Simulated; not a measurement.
# Simulated emission lines of AgI

AgI, cubic, space group F4̄3m (No. 216); a = 6.473 Å. An RPBE calculation by the program (a plane-wave cutoff of 420 eV and 8 × 8 × 8 k-points); the density of states was taken on 14 × 14 × 14 k-points. Each emission line was made from the density of states around the emitting atom, broadened by 0.3 eV (Gaussian, full width), by the core hole's lifetime and by 0.05 eV more for each eV of depth, for the lifetime of the hole that is left in the band, without transition matrix elements; energies count from the valence-band top, not from the core level.

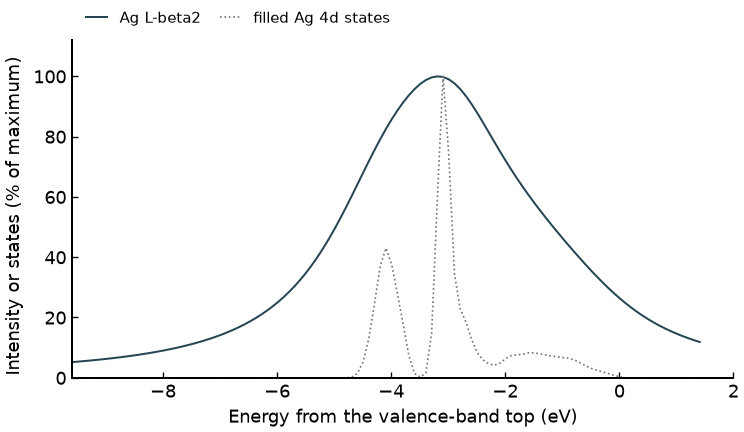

The maximum: Ag L-beta2 at −3.2 eV. Each line shows only some of the states around its own atom: Ag L-beta2 the d states of Ag.

Spin–orbit coupling is left out; with I it would split and shift some states.

Cost of the run (SCF, bands and DOS, RPBE, AgI, 2 atoms, k-mesh 8×8×8, cutoff 420 eV, dense mesh 14×14×14): 12 s of wall time on 2 threads of Arm Neoverse V2, shared host.
